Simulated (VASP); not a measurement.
# Vibrational modes of MgB₂

MgB₂ (space group P6/mmm, No. 191); a = 3.077 Å and c = 3.509 Å. The arrows show how the atoms move in two of the vibrations at the zone centre; half a period later all arrows turn round. Modes computed with PBE in VASP (12 × 12 × 10 k-points), at the computed lattice constants.

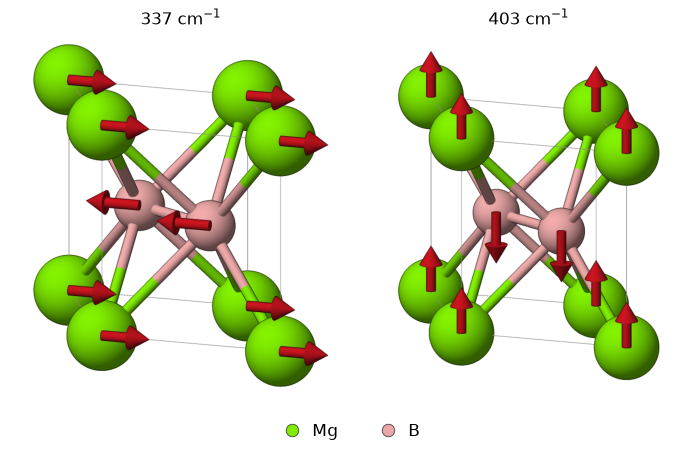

The mode at 337 cm⁻¹ is twofold, so the motion can also point elsewhere; in it B has 53 % of the kinetic energy. The mode at 403 cm⁻¹: B has 53 % of the kinetic energy.

Measured cost: 82 s on 4 MPI ranks of AMD EPYC 7R43 (Zen 3), shared host (VASP, DFPT phonons, PBE, MgB2, 3 atoms, k-mesh 12×12×10, cutoff 450 eV).
